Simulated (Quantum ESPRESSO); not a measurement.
**SiC (Moissanite 3C): band edges against volume**

How do the gap and the masses of SiC (Moissanite 3C) follow its volume? The cell was relaxed beforehand at this level; its volume lies 1.5 % over that of the starting entry.

Calculated with Quantum ESPRESSO 7.5; DFT PBE, scalar-relativistic, plane waves, PseudoDojo norm-conserving pseudopotentials, table sr-pbe-0.4.1-standard.

## (1) The starting structure

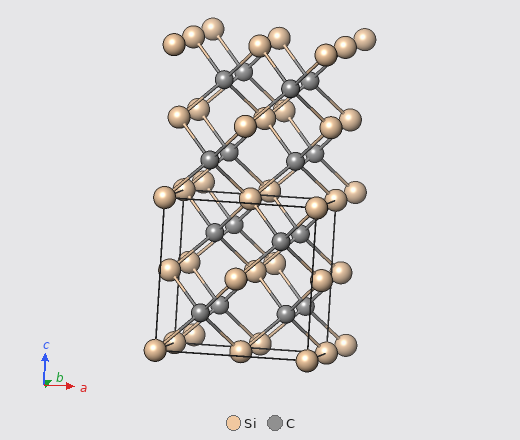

Start, viewed slightly off an axis; silicon light orange, carbon grey. 1×2×2 cells are drawn. This picture shows the conventional cell, with its axes. Bonds to atoms that aren't drawn are left out. Some periodic images of atoms are drawn too.

## (2) Ground state

The ground state of the cell from which the strained cells are made.

File scf.in:

```
&CONTROL
  calculation = 'scf'
  prefix      = 'x'
  outdir      = './tmp'
  pseudo_dir  = './pseudo'
  tprnfor     = .true.
  tstress     = .true.
/
&SYSTEM
  ibrav       = 0
  nat         = 2
  ntyp        = 2
  ecutwfc     = 82.0
  occupations = 'fixed'
  nbnd        = 6
/
&ELECTRONS
  conv_thr         = 1.0d-12
  mixing_beta      = 0.7
  electron_maxstep = 100
/
ATOMIC_SPECIES
 Si     28.0850  Si.upf
 C      12.0110  C.upf
CELL_PARAMETERS angstrom
     0.000000000    2.189705844    2.189705844
     2.189705844    0.000000000    2.189705844
     2.189705844    2.189705844    0.000000000
ATOMIC_POSITIONS crystal
 Si     0.000000000   0.000000000   0.000000000
 C      0.750000000   0.750000000   0.750000000
K_POINTS automatic
 8 8 8 0 0 0
```

Run with:

```bash
> OMP_NUM_THREADS=1 mpirun -n 4 pw.x -nk 4 -in scf.in > scf.out
```

Output:

```text
Program PWSCF v.7.5

     This program is part of the open-source Quantum ESPRESSO suite
     for quantum simulation of materials; please cite
         "P. Giannozzi et al., J. Phys.:Condens. Matter 21 395502 (2009);
         "P. Giannozzi et al., J. Phys.:Condens. Matter 29 465901 (2017);
         "P. Giannozzi et al., J. Chem. Phys. 152 154105 (2020);
     in publications or presentations arising from this work. More details at

     Message from routine setup:
[...]
Total force =     0.000000     Total SCF correction =     0.000000

     Computing stress (Cartesian axis) and pressure

          total   stress  (Ry/bohr**3)                   (kbar)     P=        0.14
[...]
-0.00000000   0.00000098   0.00000000           -0.00        0.14        0.00
  -0.00000000   0.00000000   0.00000098           -0.00        0.00        0.14

     Writing all to output data dir ./tmp/x.save/ :
     XML data file, charge density, pseudopotentials, collected wavefunctions

   JOB DONE.
[key lines of the parts left out:]
!    total energy              =     -20.54023728 Ry
convergence has been achieved in  17 iterations
```

It took 3.9 s on 4 MPI ranks of Intel Xeon 6975P-C (Granite Rapids), shared host; peak memory 0.08 GiB.

Numbers from this step:

```
free energy                  : -279.4642 eV
energy per atom              : -139.7321 eV
volume per atom              : 10.50 Å³
pressure                     : 0.01400 GPa
gap on the ground-state mesh : 1.375 eV
```

At this level the gap is 1.37 eV on the k-mesh of the self-consistent run, which can miss the band edges.

## (3) Cell, V/V0 = 1

The unstrained member of the series.

scf.in, as its differences from that of step 2:

```diff
@@ -13,7 +13,8 @@
   ecutwfc     = 82.0
-  occupations = 'fixed'
-  nbnd        = 6
+  occupations = 'smearing'
+  smearing    = 'gaussian'
+  degauss     = 0.001
 /
 &ELECTRONS
-  conv_thr         = 1.0d-12
+  conv_thr         = 1.0d-10
   mixing_beta      = 0.7
```

Output:

```text
[banner, memory and clock lines left out]
Program PWSCF v.7.5

     Message from routine setup:
     using ibrav=0 with symmetry is DISCOURAGED, use correct ibrav instead

     G-vector sticks info

     bravais-lattice index     =            0
     lattice parameter (alat)  =       5.8519  a.u.
     unit-cell volume          =     141.7046 (a.u.)^3
     number of atoms/cell      =            2
     number of atomic types    =            2
[...]
Total force =     0.000000     Total SCF correction =     0.000000

     Computing stress (Cartesian axis) and pressure

          total   stress  (Ry/bohr**3)                   (kbar)     P=        0.14
   0.00000096   0.00000000   0.00000000            0.14        0.00        0.00
   0.00000000   0.00000096   0.00000000            0.00        0.14        0.00
   0.00000000   0.00000000   0.00000096            0.00        0.00        0.14

     XML data file, charge density, pseudopotentials, collected wavefunctions
[key lines of the parts left out:]
!    total energy              =     -20.54023728 Ry
the Fermi energy is    10.4172 ev
convergence has been achieved in  11 iterations
```

The job ended after 3.5 s (4 MPI ranks; peak memory 0.08 GiB).

The pressure is 0.01 GPa.

The run ends at a pressure of 0.01 GPa.

## (4) Band edges, V/V0 = 1

Central differences along 13 directions give the curvature at each extremum. Two step lengths are used, which the caption names.

File bands.in:

```
&CONTROL
  verbosity = 'high'
  calculation = 'bands'
  prefix      = 'x'
  outdir      = './tmp'
  pseudo_dir  = './pseudo'
/
&SYSTEM
  nbnd = 12
  ibrav       = 0
  nat         = 2
  ntyp        = 2
  ecutwfc     = 82.0
  occupations = 'smearing'
  smearing    = 'gaussian'
  degauss     = 0.001
/
&ELECTRONS
  diago_full_acc = .true.
  diago_thr_init = 1.0d-9
  conv_thr         = 1.0d-10
  mixing_beta      = 0.7
  electron_maxstep = 100
/
ATOMIC_SPECIES
 Si     28.0850  Si.upf
 C      12.0110  C.upf
CELL_PARAMETERS angstrom
     0.000000000    2.189705844    2.189705844
     2.189705844    0.000000000    2.189705844
     2.189705844    2.189705844    0.000000000
ATOMIC_POSITIONS crystal
 Si     0.000000000   0.000000000   0.000000000
 C      0.750000000   0.750000000   0.750000000
K_POINTS crystal
 106
   0.000000000 -0.500000000 -0.500000000 1
   0.000000000 -0.486059900 -0.486059900 1
   0.013940100 -0.500000000 -0.486059900 1
   0.013940100 -0.486059900 -0.500000000 1
   0.009857139 -0.490142861 -0.480285721 1
  -0.009857139 -0.490142861 -0.500000000 1
   0.009857139 -0.480285721 -0.490142861 1
  -0.009857139 -0.500000000 -0.490142861 1
      [... 98 more points cut here ...]
```

Run with:

```bash
> OMP_NUM_THREADS=1 mpirun -n 4 pw.x -nk 4 -in bands.in > bands.out
```

Output:

```text
[banner, memory and clock lines left out]
Program PWSCF v.7.5

     Atomic positions and unit cell read from directory:
     ./tmp/x.save/

     Message from routine setup:
     using ibrav=0 with symmetry is DISCOURAGED, use correct ibrav instead

     G-vector sticks info

     bravais-lattice index     =            0
     lattice parameter (alat)  =       5.8519  a.u.
     unit-cell volume          =     141.7046 (a.u.)^3
     number of atoms/cell      =            2
     number of atomic types    =            2
     number of electrons       =         8.00
[...]
23.8722  29.1678  31.3365  31.3365

          k =-0.7071 0.0197-0.0000 (  1764 PWs)   bands (ev):

    -1.0326   1.5603   6.1335   6.1355  10.7132  13.6179  23.1102  23.1430
    23.8704  29.1278  31.2269  31.3978

          k =-0.7071 0.0000 0.0197 (  1764 PWs)   bands (ev):

    -1.0326   1.5603   6.1335   6.1355  10.7132  13.6179  23.1102  23.1430
    23.8704  29.1278  31.2269  31.3978

     [... levels at further points cut ...]
          k = 0.0085-0.0085-0.0085 (  1807 PWs)   bands (ev):

    -5.9792   9.2947   9.3095   9.3095  15.3727  16.5231  16.5263  16.5263
    23.7306  23.7306  25.5521  26.4730

     XML data file, pseudopotentials, collected wavefunctions
```

Run time: 7 s. Hardware: 4 MPI ranks; peak memory 0.08 GiB.

Principal masses from central differences at 0.008 and 0.03 1/Å; none where several bands meet, where no mass tensor could be fitted or where the gap at the point is too small for a parabola; 0.04 and 0.08 1/Å away from Γ, extrapolated to zero step, since the plane-wave count jumps with k. Band extrema:

```csv
band,point,k1,k2,k3,valleys in the zone,degeneracy,E - E_VBM (eV),direct gap there (eV),m1 (m_e),m2 (m_e),m3 (m_e),DOS mass of one valley (m_e),conductivity mass (m_e),non-parabolicity (1/eV)
conduction,X,0,0.5,0.5,3,1,1.375,4.537,0.228,0.228,0.677,0.328,0.293,-
valence,Γ,0,0,0,1,3,0,6.052,-,-,-,-,-,-
```

The gap is 1.375 eV. Spin–orbit coupling, left out, would remix the top valence bands.

## (5) Cell, V/V0 = 0.98

The volume is imposed; shape and ions relax where symmetry leaves them free.

The cell differs from the one that the last finished run ended in (a 3.097 → 3.076 Å, b 3.097 → 3.076 Å, c 3.097 → 3.076 Å).

scf.in, as its differences from that of step 3:

```diff
@@ -26,5 +26,5 @@
 CELL_PARAMETERS angstrom
-     0.000000000    2.189705844    2.189705844
-     2.189705844    0.000000000    2.189705844
-     2.189705844    2.189705844    0.000000000
+     0.000000000    2.175009389    2.175009389
+     2.175009389    0.000000000    2.175009389
+     2.175009389    2.175009389    0.000000000
 ATOMIC_POSITIONS crystal
```

Run with:

```bash
> OMP_NUM_THREADS=1 mpirun -n 4 pw.x -nk 4 -in scf.in > scf.out
```

Output:

```text
[banner, memory and clock lines left out]
Program PWSCF v.7.5

     Message from routine setup:
     using ibrav=0 with symmetry is DISCOURAGED, use correct ibrav instead

     G-vector sticks info

     bravais-lattice index     =            0
     lattice parameter (alat)  =       5.8127  a.u.
     unit-cell volume          =     138.8705 (a.u.)^3
     number of atoms/cell      =            2
     number of atomic types    =            2
[...]
Total force =     0.000000     Total SCF correction =     0.000000

     Computing stress (Cartesian axis) and pressure

          total   stress  (Ry/bohr**3)                   (kbar)     P=       44.67
   0.00030367   0.00000000   0.00000000           44.67        0.00        0.00
   0.00000000   0.00030367   0.00000000            0.00       44.67        0.00
   0.00000000  -0.00000000   0.00030367            0.00       -0.00       44.67

     XML data file, charge density, pseudopotentials, collected wavefunctions
[key lines of the parts left out:]
!    total energy              =     -20.53979827 Ry
the Fermi energy is    10.7326 ev
convergence has been achieved in  11 iterations
```

Elapsed: 3.5 s, on 4 MPI ranks; peak memory 0.16 GiB.

The pressure is 4.47 GPa.

The run ends at a pressure of 4.47 GPa.

## (6) Band edges, V/V0 = 0.98

File bands.in:

```
&CONTROL
  verbosity = 'high'
  calculation = 'bands'
  prefix      = 'x'
  outdir      = './tmp'
  pseudo_dir  = './pseudo'
/
&SYSTEM
  nbnd = 12
  ibrav       = 0
  nat         = 2
  ntyp        = 2
  ecutwfc     = 82.0
  occupations = 'smearing'
  smearing    = 'gaussian'
  degauss     = 0.001
/
&ELECTRONS
  diago_full_acc = .true.
  diago_thr_init = 1.0d-9
  conv_thr         = 1.0d-10
  mixing_beta      = 0.7
  electron_maxstep = 100
/
ATOMIC_SPECIES
 Si     28.0850  Si.upf
 C      12.0110  C.upf
CELL_PARAMETERS angstrom
     0.000000000    2.175009389    2.175009389
     2.175009389    0.000000000    2.175009389
     2.175009389    2.175009389    0.000000000
ATOMIC_POSITIONS crystal
 Si     0.000000000   0.000000000   0.000000000
 C      0.750000000   0.750000000   0.750000000
K_POINTS crystal
 106
   0.000000000  0.500000000  0.500000000 1
   0.000000000  0.513846540  0.513846540 1
   0.013846540  0.500000000  0.513846540 1
   0.013846540  0.513846540  0.500000000 1
   0.009790982  0.509790982  0.519581964 1
  -0.009790982  0.509790982  0.500000000 1
   0.009790982  0.519581964  0.509790982 1
  -0.009790982  0.500000000  0.509790982 1
      [... 98 more points cut here ...]
```

Run with:

```bash
> OMP_NUM_THREADS=1 mpirun -n 4 pw.x -nk 4 -in bands.in > bands.out
```

Output:

```text
[banner, memory and clock lines left out]
Program PWSCF v.7.5

     Atomic positions and unit cell read from directory:
     ./tmp/x.save/

     Message from routine setup:
     using ibrav=0 with symmetry is DISCOURAGED, use correct ibrav instead

     G-vector sticks info

     bravais-lattice index     =            0
     lattice parameter (alat)  =       5.8127  a.u.
     unit-cell volume          =     138.8705 (a.u.)^3
     number of atoms/cell      =            2
     number of atomic types    =            2
     number of electrons       =         8.00
[...]
24.3926  29.6287  31.8863  31.8863

          k = 0.7071 0.0196 0.0000 (  1724 PWs)   bands (ev):

    -0.8430   1.7494   6.3467   6.3488  10.9486  13.9419  23.5972  23.6304
    24.3904  29.5903  31.8000  31.9465

          k = 0.7071 0.0000 0.0196 (  1724 PWs)   bands (ev):

    -0.8430   1.7494   6.3467   6.3488  10.9486  13.9419  23.5972  23.6304
    24.3904  29.5903  31.8000  31.9465

     [... levels at further points cut ...]
          k = 0.0085-0.0085-0.0085 (  1801 PWs)   bands (ev):

    -5.8846   9.5482   9.5627   9.5627  15.8622  16.9156  16.9186  16.9186
    24.1036  24.1036  26.1137  26.8900

     XML data file, pseudopotentials, collected wavefunctions
```

Elapsed: 5.9 s, on 4 MPI ranks; peak memory 0.16 GiB.

Principal masses from central differences at 0.008 and 0.03 1/Å; none where several bands meet, where no mass tensor could be fitted or where the gap at the point is too small for a parabola; 0.04 and 0.08 1/Å away from Γ, extrapolated to zero step, since the plane-wave count jumps with k. Band extrema:

```csv
band,point,k1,k2,k3,valleys in the zone,degeneracy,E - E_VBM (eV),direct gap there (eV),m1 (m_e),m2 (m_e),m3 (m_e),DOS mass of one valley (m_e),conductivity mass (m_e),non-parabolicity (1/eV)
conduction,X,0,0.5,0.5,3,1,1.357,4.559,0.227,0.227,0.67,0.325,0.291,-
valence,Γ,0,0,0,1,3,0,6.289,-,-,-,-,-,-
```

The gap is 1.357 eV, -18 meV against the first member of the series.

## (7) Cell, V/V0 = 1.02

The cell differs from the one that the last finished run ended in (a 3.076 → 3.117 Å, b 3.076 → 3.117 Å, c 3.076 → 3.117 Å).

scf.in, as its differences from that of step 5:

```diff
@@ -26,5 +26,5 @@
 CELL_PARAMETERS angstrom
-     0.000000000    2.175009389    2.175009389
-     2.175009389    0.000000000    2.175009389
-     2.175009389    2.175009389    0.000000000
+     0.000000000    2.204207630    2.204207630
+     2.204207630    0.000000000    2.204207630
+     2.204207630    2.204207630    0.000000000
 ATOMIC_POSITIONS crystal
```

Run with:

```bash
> OMP_NUM_THREADS=1 mpirun -n 4 pw.x -nk 4 -in scf.in > scf.out
```

Output:

```text
[banner, memory and clock lines left out]
Program PWSCF v.7.5

     Message from routine setup:
     using ibrav=0 with symmetry is DISCOURAGED, use correct ibrav instead

     G-vector sticks info

     bravais-lattice index     =            0
     lattice parameter (alat)  =       5.8907  a.u.
     unit-cell volume          =     144.5387 (a.u.)^3
     number of atoms/cell      =            2
     number of atomic types    =            2
[...]
Total force =     0.000000     Total SCF correction =     0.000000

     Computing stress (Cartesian axis) and pressure

          total   stress  (Ry/bohr**3)                   (kbar)     P=      -40.23
  -0.00027348   0.00000000  -0.00000000          -40.23        0.00       -0.00
  -0.00000000  -0.00027348   0.00000000           -0.00      -40.23        0.00
   0.00000000  -0.00000000  -0.00027348            0.00       -0.00      -40.23

     XML data file, charge density, pseudopotentials, collected wavefunctions
[key lines of the parts left out:]
!    total energy              =     -20.53985686 Ry
the Fermi energy is    10.1121 ev
convergence has been achieved in  11 iterations
```

It took 3.5 s on 4 MPI ranks; peak memory 0.16 GiB; 12 s of CPU time.

The pressure is -4.02 GPa.

The run ends at a pressure of -4.02 GPa.

## (8) Band edges, V/V0 = 1.02

File bands.in:

```
&CONTROL
  verbosity = 'high'
  calculation = 'bands'
  prefix      = 'x'
  outdir      = './tmp'
  pseudo_dir  = './pseudo'
/
&SYSTEM
  nbnd = 12
  ibrav       = 0
  nat         = 2
  ntyp        = 2
  ecutwfc     = 82.0
  occupations = 'smearing'
  smearing    = 'gaussian'
  degauss     = 0.001
/
&ELECTRONS
  diago_full_acc = .true.
  diago_thr_init = 1.0d-9
  conv_thr         = 1.0d-10
  mixing_beta      = 0.7
  electron_maxstep = 100
/
ATOMIC_SPECIES
 Si     28.0850  Si.upf
 C      12.0110  C.upf
CELL_PARAMETERS angstrom
     0.000000000    2.204207630    2.204207630
     2.204207630    0.000000000    2.204207630
     2.204207630    2.204207630    0.000000000
ATOMIC_POSITIONS crystal
 Si     0.000000000   0.000000000   0.000000000
 C      0.750000000   0.750000000   0.750000000
K_POINTS crystal
 106
   0.000000000  0.500000000  0.500000000 1
   0.000000000  0.514032422  0.514032422 1
   0.014032422  0.500000000  0.514032422 1
   0.014032422  0.514032422  0.500000000 1
   0.009922420  0.509922420  0.519844841 1
  -0.009922420  0.509922420  0.500000000 1
   0.009922420  0.519844841  0.509922420 1
  -0.009922420  0.500000000  0.509922420 1
      [... 98 more points cut here ...]
```

Run with:

```bash
> OMP_NUM_THREADS=1 mpirun -n 4 pw.x -nk 4 -in bands.in > bands.out
```

Output:

```text
[banner, memory and clock lines left out]
Program PWSCF v.7.5

     Atomic positions and unit cell read from directory:
     ./tmp/x.save/

     Message from routine setup:
     using ibrav=0 with symmetry is DISCOURAGED, use correct ibrav instead

     G-vector sticks info

     bravais-lattice index     =            0
     lattice parameter (alat)  =       5.8907  a.u.
     unit-cell volume          =     144.5387 (a.u.)^3
     number of atoms/cell      =            2
     number of atomic types    =            2
     number of electrons       =         8.00
[...]
23.3715  28.7223  30.8070  30.8070

          k = 0.7071 0.0198 0.0000 (  1772 PWs)   bands (ev):

    -1.2153   1.3771   5.9282   5.9300  10.4854  13.3050  22.6386  22.6710
    23.3700  28.6808  30.6608  30.8694

          k = 0.7071 0.0000 0.0198 (  1772 PWs)   bands (ev):

    -1.2153   1.3771   5.9282   5.9300  10.4854  13.3050  22.6386  22.6710
    23.3700  28.6808  30.6608  30.8694

     [... levels at further points cut ...]
          k = 0.0086-0.0086-0.0086 (  1828 PWs)   bands (ev):

    -6.0700   9.0498   9.0648   9.0648  14.8975  16.1447  16.1480  16.1480
    23.3701  23.3701  25.0091  26.0707

     XML data file, pseudopotentials, collected wavefunctions
```

It took 6.4 s on 4 MPI ranks; peak memory 0.16 GiB.

Principal masses from central differences at 0.008 and 0.03 1/Å; none where several bands meet, where no mass tensor could be fitted or where the gap at the point is too small for a parabola; 0.04 and 0.08 1/Å away from Γ, extrapolated to zero step, since the plane-wave count jumps with k. Band extrema:

```csv
band,point,k1,k2,k3,valleys in the zone,degeneracy,E - E_VBM (eV),direct gap there (eV),m1 (m_e),m2 (m_e),m3 (m_e),DOS mass of one valley (m_e),conductivity mass (m_e),non-parabolicity (1/eV)
conduction,X,0,0.5,0.5,3,1,1.392,4.515,0.23,0.23,0.684,0.33,0.295,-
valence,Γ,0,0,0,1,3,0,5.822,-,-,-,-,-,-
```

The gap is 1.392 eV, +17 meV against the first member of the series.

## (9) Cell, V/V0 = 0.96

The cell differs from the one that the last finished run ended in (a 3.117 → 3.055 Å, b 3.117 → 3.055 Å, c 3.117 → 3.055 Å).

scf.in, as its differences from that of step 7:

```diff
@@ -26,5 +26,5 @@
 CELL_PARAMETERS angstrom
-     0.000000000    2.204207630    2.204207630
-     2.204207630    0.000000000    2.204207630
-     2.204207630    2.204207630    0.000000000
+     0.000000000    2.160111597    2.160111597
+     2.160111597    0.000000000    2.160111597
+     2.160111597    2.160111597    0.000000000
 ATOMIC_POSITIONS crystal
```

Run with:

```bash
> OMP_NUM_THREADS=1 mpirun -n 4 pw.x -nk 4 -in scf.in > scf.out
```

Output:

```text
[banner, memory and clock lines left out]
Program PWSCF v.7.5

     Message from routine setup:
     using ibrav=0 with symmetry is DISCOURAGED, use correct ibrav instead

     G-vector sticks info

     bravais-lattice index     =            0
     lattice parameter (alat)  =       5.7728  a.u.
     unit-cell volume          =     136.0364 (a.u.)^3
     number of atoms/cell      =            2
     number of atomic types    =            2
[...]
Total force =     0.000000     Total SCF correction =     0.000000

     Computing stress (Cartesian axis) and pressure

          total   stress  (Ry/bohr**3)                   (kbar)     P=       93.81
   0.00063773   0.00000000  -0.00000000           93.81        0.00       -0.00
   0.00000000   0.00063773   0.00000000            0.00       93.81        0.00
   0.00000000  -0.00000000   0.00063773            0.00       -0.00       93.81

     XML data file, charge density, pseudopotentials, collected wavefunctions
[key lines of the parts left out:]
!    total energy              =     -20.53845868 Ry
the Fermi energy is    11.0588 ev
convergence has been achieved in  11 iterations
```

It took 3.5 s on 4 MPI ranks; peak memory 0.16 GiB; 13 s of CPU time.

The pressure is 9.38 GPa.

The run ends at a pressure of 9.38 GPa.

(Part 1 of 3 ends here.)

[Launcher and loader lines and one remark on files are left out of these logs.]

[Logs are printed without paths, hosts, clocks, repeated set-up lines and the standing remarks that a program may print on its own settings, such as how far it seeks lower states.]

[Hosts, paths, dates, database ids (printed as entryN), source tags and the programs' standing remarks are cut or masked in the printed files.]
